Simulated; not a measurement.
# Single-point calculation, with input and output: BaTiO3

BaTiO3 (Pm, 5 atoms in the cell), computed with DFT PBE+U, scalar-relativistic, plane waves, PAW, PAW set soft_1, Ueff = 4 eV on Ti d, no spin polarisation.

The structure derives from an entry of the Crystallography Open Database. Figures and captions count atoms from 1; the log counts them from 0 in places.

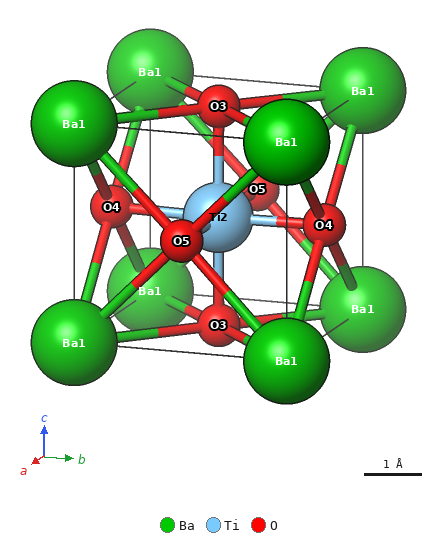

**Figure 1.** The structure as given in the input (ball-and-stick view of the cell of the calculation, seen slightly off an axis; atoms are numbered from 1 in the order of the input).

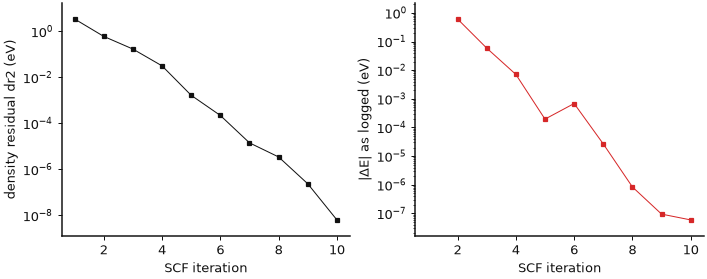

**Figure 2.** Convergence of the self-consistent field: density residual dr2 and size of the energy change against the SCF iteration. The residual falls at every step.

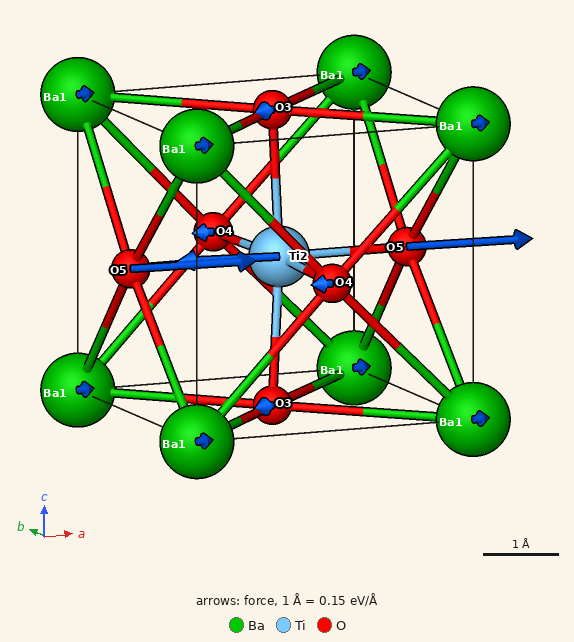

**Figure 3.** Forces on the atoms as blue arrows (ball-and-stick view of the cell of the calculation, seen slightly off an axis; atoms are numbered from 1 in the order of the input). The largest act on O5 (0.27 eV/Å); Ti2 (0.21 eV/Å). The geometry is not a stationary point of this energy.

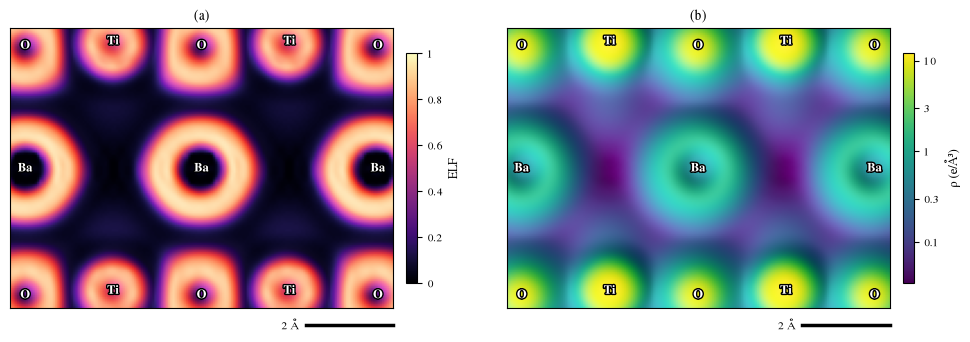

**Figure 4.** (a) electron localisation function; (b) valence charge density (pseudo) on the (101̄) plane of the conventional cell. Atoms in the plane: Ba, Ti and O. Ti–O (2.02 Å): ρ is about 0.61 e/Å³ halfway; the ELF is about 0.20 at the midpoint. Away from the nuclei the density in this plane falls to 0.04 e/Å³ at its lowest. The strong features right at Ba and Ti lie inside the PAW spheres (semicore, d or f shells) and say nothing about bonding. The fields are those of the smooth PAW valence density.

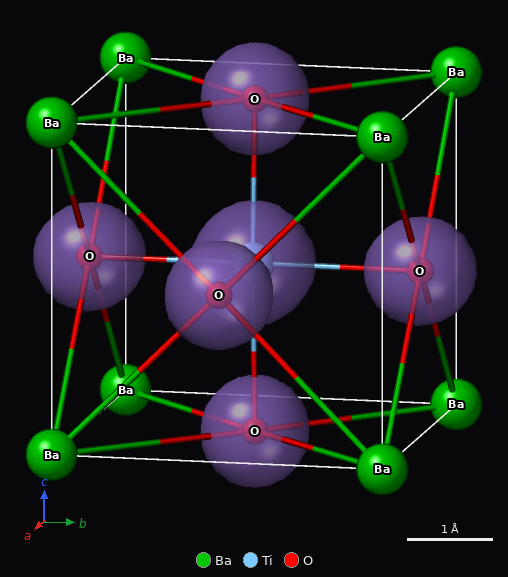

**Figure 5.** Isosurface of the valence charge density (pseudo) at 1.5 e/Å³ (purple), seen slightly off an axis. Sticks mark near contacts. The outline is the cell set on symmetry axes. At this value the density breaks into separate islands; it holds about 45 % of the electrons treated as valence (semicore included). It is pinched off along the Ti–O (1.85 Å), Ba–O (2.80 Å), Ti–O (1.98 Å) and Ti–O (2.02 Å) contacts. On the grid the lowest density along these lines, outside the cores, is 0.94 e/Å³ (Ti–O, 1.85 Å), 0.18 e/Å³ (Ba–O, 2.80 Å), 0.68 e/Å³ (Ti–O, 1.98 Å) and 0.61 e/Å³ (Ti–O, 2.02 Å).

The input and output of the run follow.

Input file
```yaml
crystal:
  lattice:
    - [4.0287722607, 0.0, 0.0]
    - [0.0, 4.0287722607, 0.0]
    - [0.0, 0.0, 4.0289133369]
  atoms:
    - { symbol: Ba, position: [0.0004159024, 0.0001039756, 0.0] }
    - { symbol: Ti, position: [0.5153911757, 0.5038477939, 0.5] }
    - { symbol: O, position: [0.4877032607, 0.4969258152, 0.0] }
    - { symbol: O, position: [0.4876984149, -0.0062550073, 0.5] }
    - { symbol: O, position: [-0.0250200293, 0.4969246037, 0.5] }
basis:
  ecutwfc: 520.0
kpoints:
  mp_grid: { grid: [8, 8, 8] }
hamiltonian:
  xc: pbe
  pseudopotentials: { kind: paw, paw: { folder: soft_1 } }
  hubbard: { sites: [{ species: Ti, l: d, u_eff: 4.0 }] }
scf:
  occupations: { method: gaussian, width: 0.05 }
output:
  forces: true
  stress: true
  eigenvalues: true
  write_density: true
  write_potential: true
  elf: true
  volumetric_format: npy
```

Launch command:
```bash
dft run input.yaml --threads 4 --pin off --max-ram 8192MiB --backend cpu --events-out ev --progress --plain --runs-dir out
```

What the program printed
```
Ba: projections on atomic orbitals take those of the free atom [Kr 4d10] 5s2 5p6 6s2, of charge +0.00 (hamiltonian.pseudopotentials.projection_atoms); the dataset's partial waves leave at most 1.0e-5 of an orbital's norm unspanned inside its sphere
Ti: projections on atomic orbitals take those of the free atom [Ne] 3s2 3p6 3d2 4s2, of charge +0.00 (hamiltonian.pseudopotentials.projection_atoms); the dataset's partial waves leave at most 4.5e-7 of an orbital's norm unspanned inside its sphere
O: projections on atomic orbitals take those of the free atom [He] 2s2 2p4, of charge +0.00 (hamiltonian.pseudopotentials.projection_atoms); the dataset's partial waves leave at most 1.9e-8 of an orbital's norm unspanned inside its sphere
Engine: dft, aarch64-unknown-linux-gnu
Pseudopotentials: kind: paw
Pseudopotential: Ba, paw, valence charge 10, recommended cutoff 420 eV (normal), [file]
Pseudopotential: Ti, paw, valence charge 12, recommended cutoff 420 eV (normal), [file]
Pseudopotential: O, paw, valence charge 6, recommended cutoff 420 eV (normal), [file]
Functional definition: PBE
  parameter kappa = 0.804
  parameter beta = 0.06672455060314922
  exchange = pbe_x(kappa = kappa, mu = beta*pi^2/3)
  correlation = pbe_c(beta = beta)
Crystal: 5 atoms, lattice volume = 65.393 Å³
Basis set: ecut = 520 eV, 1791 PW (Γ), exchange–correlation on 60×60×60 points (8 copies of the dense FFT grid, shifted against one another)
Bands: 25, of which v1, the nominal top of the filled ones, is band 20 counted from 1 (19 counted from 0)
Symmetry: 2 space group operations
Space group: Pm (ITA 6), of the structure as read, at distance tolerance 4.0e-5 Å
k-points: 170 of 512 (time reversal used)
Non-local potential: Ba, projectors of the file, l = 0: 3, l = 1: 2, l = 2: 2, l = 3: 2
Non-local potential: Ti, projectors of the file, l = 0: 3, l = 1: 2, l = 2: 3, l = 3: 1
Non-local potential: O, projectors of the file, l = 0: 2, l = 1: 2, l = 2: 1
PAW form: soft (Blöchl's): semilocal exchange-correlation on the pseudo side does not see the compensation charge
PAW one-centre angular grid: Ba, 194 points (default); XC on 64 Gauss nodes
PAW one-centre angular grid: Ti, 590 points (default); XC on 64 Gauss nodes
PAW one-centre angular grid: O, 110 points (default); XC on 64 Gauss nodes
Initial density: superposition of atomic densities (chi_scale 0.1, normalization cell, long waves kept (reshape's long-wave potential 0.00 eV rms))
Initial wavefunctions: pseudopotential atomic-orbital guess
Functional: x = pbe(κ = 0.804, μ = 0.2195149727645171), c = pbe(β = 0.06672455060314922)
SCF iter   1: F=—  HF=-10156.976434 eV  |F-HF|=—  |Δ(HF+E_count)|=         —  Δρ=5.98e-2  dr2=3.47e0  ethr=3.10e-3  ⟨swp⟩=7.9  Hψ=22008  notcnv=0
preconditioner: auto → Resta (q_TF=auto, 2.514 Å⁻¹)  ε∞=5.3  [insulator: Δε(μ)=3.419 eV  Ē_g=12.141 eV  σ=0.050 eV  W_gap=1.00  n_scr=18 (ndim 8)  ℏωp=25.2 eV  f_vac=0.000  D(μ)=0.00/eV (n_scr^D=0)  ε∞_Penn≈5.3]
SCF iter   2: F=—  HF=-10156.365402 eV  |F-HF|=—  |Δ(HF+E_count)|=   6.11e-1  Δρ=3.01e-2  dr2=6.07e-1  ethr=3.10e-3  ⟨swp⟩=3.1  Hψ=10087  notcnv=0  defer=170
SCF iter   3: F=—  HF=-10156.306475 eV  |F-HF|=—  |Δ(HF+E_count)|=   5.89e-2  Δρ=1.45e-2  dr2=1.71e-1  ethr=1.52e-3  ⟨swp⟩=2.3  Hψ=6495  notcnv=0  defer=170
SCF iter   4: F=—  HF=-10156.299353 eV  |F-HF|=—  |Δ(HF+E_count)|=   7.12e-3  Δρ=7.25e-3  dr2=3.18e-2  ethr=4.29e-4  ⟨swp⟩=2.1  Hψ=7289  notcnv=0  defer=170
SCF iter   5: F=—  HF=-10156.299157 eV  |F-HF|=—  |Δ(HF+E_count)|=   1.96e-4  Δρ=1.63e-3  dr2=1.67e-3  ethr=7.96e-5  ⟨swp⟩=2.2  Hψ=7560  notcnv=0  defer=170
SCF iter   6: F=—  HF=-10156.299843 eV  |F-HF|=—  |Δ(HF+E_count)|=   6.86e-4  Δρ=5.35e-4  dr2=2.22e-4  ethr=4.18e-6  ⟨swp⟩=2.0  Hψ=6974  notcnv=0  defer=170
SCF iter   7: F=—  HF=-10156.299870 eV  |F-HF|=—  |Δ(HF+E_count)|=   2.67e-5  Δρ=1.53e-4  dr2=1.43e-5  ethr=5.56e-7  ⟨swp⟩=2.7  Hψ=7199  notcnv=0  defer=170
SCF iter   8: F=—  HF=-10156.299870 eV  |F-HF|=—  |Δ(HF+E_count)|=   8.41e-7  Δρ=8.22e-5  dr2=3.48e-6  ethr=3.57e-8  ⟨swp⟩=2.0  Hψ=6673  notcnv=0  defer=170
SCF iter   9: F=—  HF=-10156.299870 eV  |F-HF|=—  |Δ(HF+E_count)|=   9.49e-8  Δρ=1.94e-5  dr2=2.37e-7  ethr=8.71e-9  ⟨swp⟩=2.0  Hψ=5757  notcnv=0  defer=170
SCF iter  10: F=-10156.299870 eV  HF=-10156.299870 eV  |F-HF|=4.62e-10  |Δ(HF+E_count)|=   5.95e-8  Δρ=3.28e-6  dr2=6.38e-9  ethr=2.50e-10  ⟨swp⟩=15.3  Hψ=29637  notcnv=0
SCF 1 converged in 10 iterations: F = -10156.299870 eV  dr2 = 6.38e-9
  greatest PAW one-centre occupation: 0.999 electrons in one spin orbital (limit 2), on the Ti atom at site 1 (counted from 0), in its partial waves of l = 0
SCF converged after 10 iterations
Free energy (F): -10156.299870 eV
Harris-Foulkes:  -10156.299870 eV  (|F-HF|=4.62e-10)
Internal energy: -10156.299870 eV  (E = F + TS)
E sigma→0 (E₀):  -10156.299870 eV
Fermi energy:    11.389348 eV
--- Per-component energies (eV) ---
  E_band       = -154.656872
  E_kinetic    = 945.063195
  E_local      = -2203.448275  (includes V_loc(G=0)·N_el)
  E_nonlocal   = 306.319721
  E_hartree    = 843.761660
  E_xc         = -532.744948
  E_vxc        = -552.454176  (∫ρ·V_xc dr)
  E_hubbard    = 3.366088  (on-site DFT+U / exact-exchange correction)
  E_vhub       = 2.344755  (the Hubbard potential's part of the band-sum identity)
  E_paw        = -6721.982487  (= ΣΔE_a)
  E_vpaw       = -340.005143  (= ΣTr[D̂ρ^β])
  E_aug_tail   = 0.000599  (compensation charges beyond the density's cutoff)
  E_ewald      = -2796.635424
  E_smearing   = -0.000000  (= −TS)
  E_closure    = -0.000000  (closes the sum)
  Σ components = -10156.299870   (vs F -10156.299870, Δ=0.00e0)
--- Forces (eV/Å), atoms counted from 1 ---
  atom   1  Ba     0.03993808     0.00540621     0.00000000
  atom   2  Ti    -0.21150030     0.03276261     0.00000000
  atom   3  O     -0.04867670    -0.01861365     0.00000000
  atom   4  O     -0.04862042     0.00002759     0.00000000
  atom   5  O      0.26885652    -0.01958799     0.00000000
  max |Σ_I F_I| component: 5.24e-6 eV/Å
--- Stress (GPa, compression-positive) ---
        3.875527       0.111410       0.000000
        0.111410       0.781063       0.000000
        0.000000       0.000000       0.578909
  P = ⅓ Tr σ = 1.7452 GPa (17.452 kbar)
--- Band table (eV; the first three rows and the last of 170) ---
  k-point 0: bands = ["-47.4217", "-23.6476", "-23.5936", "-23.5905", "-14.5952", "-6.6920", "-5.9668", "-5.8337", "0.2074", "0.2090", "0.2331", "7.7595", "7.7877", "7.7886", "8.9050", "8.9072", "9.0928", "9.8099", "9.8856", "9.8886", "12.5526", "12.7452", "12.7560", "13.9521", "14.1471"]
  k-point 1: bands = ["-47.4216", "-23.6473", "-23.5961", "-23.5934", "-14.5796", "-6.7033", "-5.9563", "-5.8340", "0.2343", "0.2558", "0.2655", "7.5432", "7.7347", "7.7485", "8.7243", "8.8094", "9.0104", "9.5009", "9.7650", "9.8251", "12.7403", "12.8120", "12.8641", "14.0898", "14.4380"]
  k-point 2: bands = ["-47.4213", "-23.6467", "-23.6098", "-23.5928", "-14.5415", "-6.7582", "-5.9309", "-5.8009", "0.2970", "0.3175", "0.3986", "6.9913", "7.6040", "7.6368", "8.3996", "8.6420", "8.7859", "8.9925", "9.5190", "9.5805", "12.7887", "13.2762", "13.3139", "14.1133", "15.1205"]
  k-point 169: bands = ["-47.4202", "-23.6825", "-23.6279", "-23.6247", "-14.3529", "-5.9307", "-5.7492", "-5.7366", "-0.4229", "-0.4213", "-0.3963", "5.6070", "6.3853", "6.5256", "7.8755", "7.8830", "8.0296", "10.0964", "10.1058", "10.2261", "14.4850", "14.5026", "14.5153", "16.5927", "16.8286"]
Occupation matrices written to [file]
```

Summary

| quantity | value |
| --- | --- |
| outcome | converged |
| space group (tolerance 0.01 Å) | Pm (6) |
| electrons treated | 40 |
| free energy | −10156.2999 eV |
| Fermi energy | 11.389 eV |
| gap on the k-point mesh | 2.33 eV |
| pressure | 1.75 GPa |
| largest force (length of the vector) | 0.270 eV/Å |
| hardware | 4 threads of Arm Neoverse V1, 24 GiB of memory available, shared host |
| wall time | 17 s (CPU time 69 s) |
| peak memory | 0.78 GiB |
